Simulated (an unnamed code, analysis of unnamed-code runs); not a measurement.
# The vacancy V_H (site 1) in BeH2 (Ibam) at charge +1, part 2 of 2

Aim: the structure, spin and electronic states of V_H (site 1) in BeH2 (Ibam) with charge +1. The model is a cell of 216 host atoms with 1 H taken out.

unnamed code; plane-wave PAW DFT, PBEsol; relaxation and single points of a defect supercell at fixed charge in a uniform background.

So far: The starting structure; Relaxation, PBEsol.

## (3) Levels and charges at this geometry

Level of this step: plane-wave PAW DFT, PBEsol; single point of a charged defect supercell on the structure relaxed with PBEsol (unnamed code).

This run also reports how far each state near the gap is spread.

File qp1.point/input.yaml:

```yaml
crystal:
  checkpoint: "../qp1.relax_smeared.run"
  host: checkpoint
total_charge: 1
basis:
  ecutwfc: 420
  xc_grid: 2
hamiltonian:
  xc: pbesol
kpoints:
  mp_grid: { grid: [1, 1, 1] }
scf:
  occupations: { method: fermi_dirac, width: 0.01 }
  max_iter: 100
output:
  forces: true
  eigenvalues: true
  charged_corrections:
    epsilon: [3.63, 3.74, 3.59]
    static_epsilon: [4.37, 5.16, 5.26]
    defect_position: [0.610062, 0.532222, 0.378227]
  eigenstates: { localisation: true }
  populations: true
  band_densities: [{ bands: [v1, v1] }, { bands: [c1, c1] }]
  write_density: true
  write_potential: true
  volumetric_format: npy
  elf: true
checkpoint:
  read: "../qp1.relax_smeared.run"
  write: "../qp1.point.run"
  compress: false
  write_wavefunctions: false
  write_every: 100000
```

Started as:

```
dft run input.yaml --threads 4 --pin off --max-ram 7536MiB --backend cpu --events-out ev --progress --plain --runs-dir out
```

Numbers of over 12 decimals in the logs are rounded to 6 here.

Output:

```text
[...]
crystal.checkpoint: the structure is that of <dir>, a `relax` run, at its step 12: its result, under pbesol at a charge of 1 e; 215 atoms read, 0 with a starting moment; crystal.structure_sha256 for this input is
[...]
Crystal: 215 atoms, lattice volume = 1581.620 Å³
Basis set: ecut = 420 eV, 30935 PW (Γ), exchange–correlation on 162×180×180 points (8 copies of the dense FFT grid, shifted against one another)
Bands: 358, of which v1, the nominal top of the filled ones, is band 143 counted from 1 (142 counted from 0)
Symmetry: 1 space group operations
[...]
k-points: 1
[...]
SCF iter   1: F=—  HF=-8750.827758 eV  |F-HF|=—  |Δ(HF+E_count)|=         —  Δρ=1.16e-6  dr2=2.91e-8  ethr=3.21e-11  ⟨swp⟩=5.0  Hψ=739  notcnv=0
[...]
SCF iter   2: F=-8750.827758 eV  HF=-8750.827758 eV  |F-HF|=6.77e-9  |Δ(HF+E_count)|=   8.72e-9  Δρ=6.89e-7  dr2=1.01e-8  ethr=1.02e-11  ⟨swp⟩=6.0  Hψ=1063  notcnv=0
SCF 1 converged in 2 iterations: F = -8750.827758 eV  dr2 = 1.01e-8
[...]
SCF converged after 2 iterations
Free energy (F): -8750.827758 eV
[...]
Internal energy: -8750.827758 eV  (E = F + TS)
E sigma→0 (E₀):  -8750.827758 eV
Fermi energy:    1.335989 eV
[...]
--- Forces (eV/Å), atoms counted from 1 ---
  atom   1  Be    -0.00014604     0.00006091    -0.00036788
  atom   2  Be     0.00003335    -0.00010254    -0.00002976
  [... 72 atoms left out ...]
  atom  75  Be     0.00002010     0.00054375     0.00035528
  [... 8 atoms left out ...]
  atom  84  H     -0.00007665    -0.00031851    -0.00001302
  [... 15 atoms left out ...]
  atom 100  H     -0.00025345    -0.00048107    -0.00027880
  [... 8 atoms left out ...]
  atom 109  Be     0.00046283    -0.00012676     0.00052284
  [... 6 atoms left out ...]
  atom 116  H     -0.00015711     0.00018471    -0.00030584
  [... 8 atoms left out ...]
  atom 125  H     -0.00012184     0.00038157     0.00008156
  [... 29 atoms left out ...]
  atom 155  H      0.00022037    -0.00038003     0.00008194
  atom 156  H      0.00006202    -0.00002575    -0.00014799
  [... 37 atoms left out ...]
  atom 194  H      0.00001825     0.00000762     0.00002353
  [... 2 atoms left out ...]
  atom 197  H     -0.00000072    -0.00033075    -0.00021243
  [... 18 atoms left out ...]
  max |Σ_I F_I| component: 9.09e-5 eV/Å
[...]
F Makov-Payne    = n/a  (the rows are of the electrons' constant alone; dft place-levels tells what screens the charge)
[...]
--- Band table (eV) ---
[...]
--- Löwdin populations: 215 sites ---
  site symbol       q [e]
     0     Be      0.5769
     1     Be      0.5782
  [... 72 atoms left out ...]
    74     Be      0.5753
  [... 8 atoms left out ...]
    83      H      1.5551
  [... 15 atoms left out ...]
    99      H      1.5554
  [... 8 atoms left out ...]
   108     Be      0.5733
  [... 6 atoms left out ...]
   115      H      1.5412
  [... 8 atoms left out ...]
   124      H      1.5914
  [... 29 atoms left out ...]
   154      H      1.5825
   155      H      1.6006
  [... 37 atoms left out ...]
   193      H      1.5854
  [... 2 atoms left out ...]
   196      H      1.5824
  [... 18 atoms left out ...]
  spilling = 0.063238 (of n_electrons = 286.000000)
--- Band densities, each state counted as filled ---
  window                                       electrons  max residual (eV)  cut levels
  bands: [v1, v1]                               2.000000             1.7e-9           0
  bands: [c1, c1]                               2.000000             6.0e-5           0
```

Elapsed: 8.1 s, on 4 threads of Intel Xeon Platinum 8488C (Sapphire Rapids), shared host; peak memory 2 GiB.

From eigenstates.tsv, first k-point; energies on the run's zero. The participation number counts the atoms that a state is spread over, of 215; bands count from 0.

```tsv
spin	band	energy (eV)	occupation	participation	largest share on	share
both	137	-1.347	2.00	123.1	H169	0.03
both	138	-1.066	2.00	90.9	H157	0.03
both	139	-1.031	2.00	64.5	H193	0.05
both	140	-1.016	2.00	84.6	H66	0.04
both	141	-1.009	2.00	101.5	H208	0.03
both	142	-0.941	2.00	105.2	H154	0.02
both	143	3.613	0.00	23.4	Be75	0.14
both	144	3.744	0.00	68.1	Be113	0.05
both	145	4.137	0.00	95.4	Be109	0.04
both	146	4.185	0.00	97.9	H121	0.04
both	147	4.321	0.00	113.4	H84	0.02
```

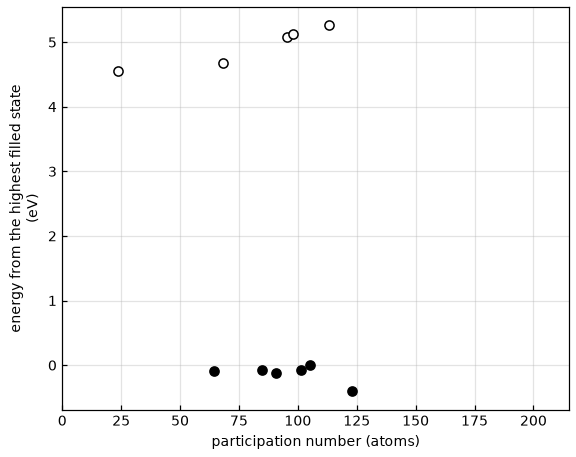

States next to the filling edge at the first k-point: energy against spread. Filled marks are occupied, open marks empty.

Under PBEsol at the zone centre alone, the highest filled state is spread over 105 of 215 atoms, and the lowest empty one, 4.55 eV above it, is spread over 23 of 215 atoms.

Valence electrons by atom (Löwdin), nearest atoms first, with the excess over far atoms of the same element, which can also hold differences between inequivalent host sites (the log counts sites from 0):

```tsv
atom	distance from the centre (Å)	electrons	excess
H116	2.18	1.541	-0.042
H84	2.22	1.555	-0.029
Be75	2.31	0.575	0.001
Be109	2.32	0.573	-0.002
H156	2.33	1.601	0.017
H125	2.38	1.591	0.008
H100	2.44	1.555	-0.028
H155	2.49	1.582	-0.001
```

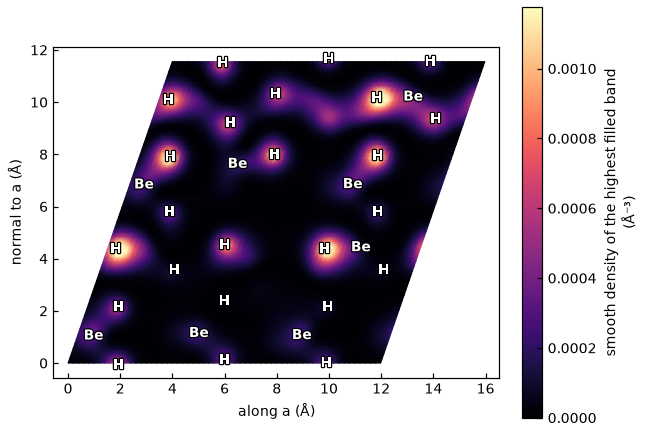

Smooth density of the highest filled band in the ab plane at fractional z = 0.378, through the centre, with atoms of Be and H within 0.45 Å of it.

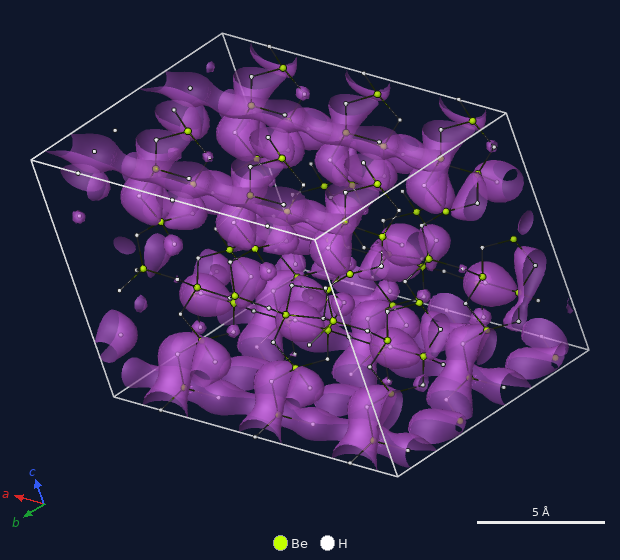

Surface of smooth density of the highest filled band = 0.0028 Å⁻³, which holds about 70 % of the integral of its size. Bonds to atoms that aren't drawn are left out.

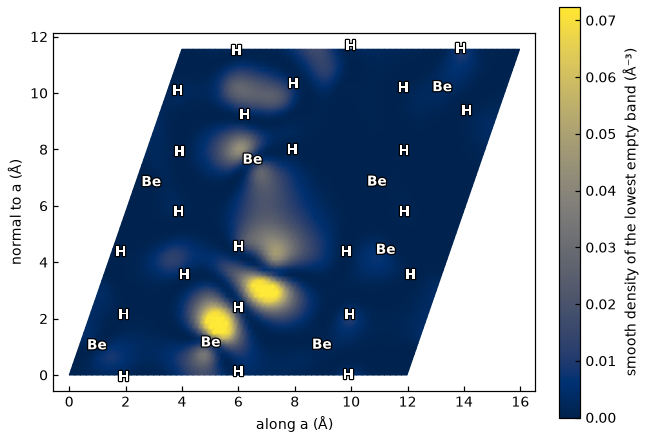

Smooth density of the lowest empty band in the ab plane at fractional z = 0.378, through the centre, with atoms of Be and H within 0.45 Å of it.

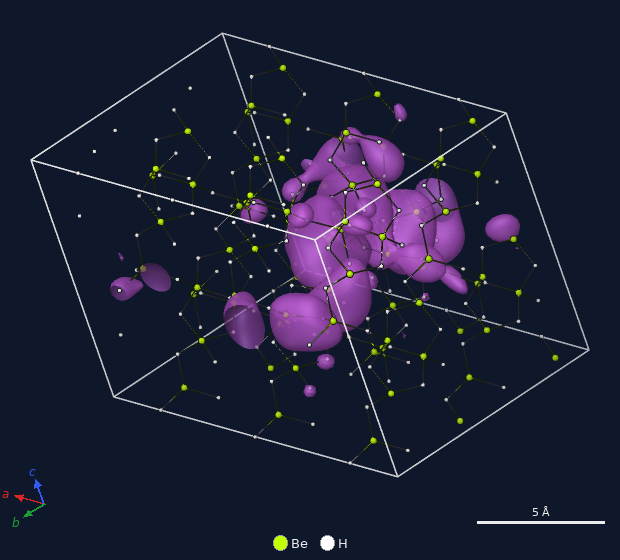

Surface of smooth density of the lowest empty band = 0.0045 Å⁻³, which holds about 70 % of the integral of its size. Bonds to atoms that aren't drawn are left out.

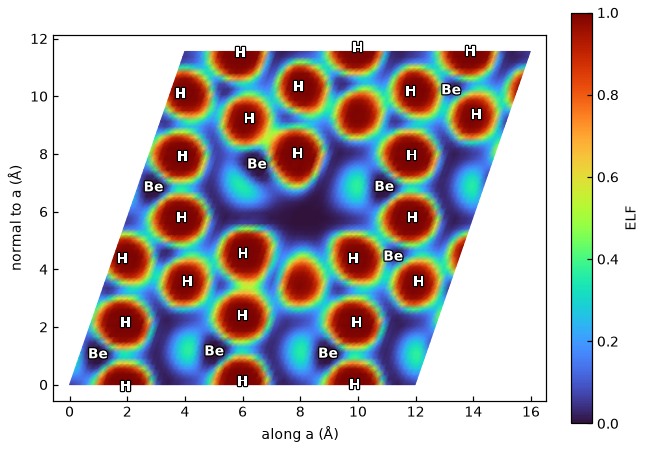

ELF in the ab plane at fractional z = 0.378, through the centre, with atoms of Be and H within 0.45 Å of it. It is the smooth field of the valence electrons, not physical close to the nuclei.

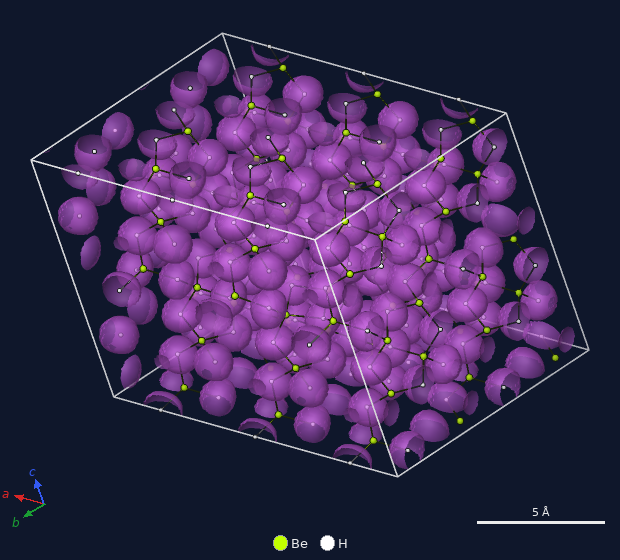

Surface of ELF = 0.85. Bonds to atoms that aren't drawn are left out.

From the caveats of place-levels on the PBEsol run of this state at the zone centre alone, each cut to its opening words:

- charge +1: it parts from the run at its places by a charge that spreads by about 4.3 Å along one vector (2 Å or more is wide), by its potential at epsilon [3.63, 3.74, [...]
- charge +1: its only k-point is the zone centre, where a defect's energies can be off by tenths of an eV or more

## (4) Outcome

| Item | Value |
| --- | --- |
| charge | +1 |
| total moment | none, the run has no spin polarisation |
| energy gained in the first finished relaxation of this state as set up | 2.79 eV, from the randomly displaced start |
| largest displacement from the ideal sites | 0.89 Å |
| atoms nearest to the centre | H 2.18, H 2.22, Be 2.31, Be 2.32, H 2.33, H 2.38, H 2.44 Å |
| highest filled state at the first k-point | spread over 105 of 215 atoms |
| lowest empty state at the first k-point | 4.55 eV above it, spread over 23 of 215 atoms |

What this shows: At charge +1 the cell relaxes by 2.79 eV from its start (a figure that depends in part on that start) in its first finished relaxation; after the last one (PBEsol) atoms stand up to 0.89 Å from the ideal sites; at the first k-point the highest filled state is spread over 105 of 215 atoms and the lowest empty one lies 4.55 eV above it. place-levels (PBEsol) holds charge +1 at 0 μB, and puts (+1/0) at 3.13 eV above the valence top, with a gap of 4.88 eV. The energy fell by 2.785 eV from the randomly displaced start; against the sites as typed, Be109 ends farthest off, by 0.89 Å. Against a neutral run at the same places, place-levels reads the difference in charge as wide (4.32 Å where it is widest against the cell, wide from 1.98 Å); the carrier so read can be that of either run. Keep in mind: PBEsol makes the gap too small and tends to spread out bound carriers.

[Logs are printed without paths, hosts, clocks, repeated set-up lines and the standing remarks that a program may print on its own settings, such as how far it seeks lower states.]

[Hosts, paths, dates, database ids (printed as entryN), source tags and the programs' standing remarks are cut or masked in the printed files.]

[A defect's name tells the site on which it was built; relaxed atoms can leave that site.]

[For some hosts the program warned that the k-mesh of the response run may be too coarse for force constants and the static dielectric constant; such warnings are not shown here.]
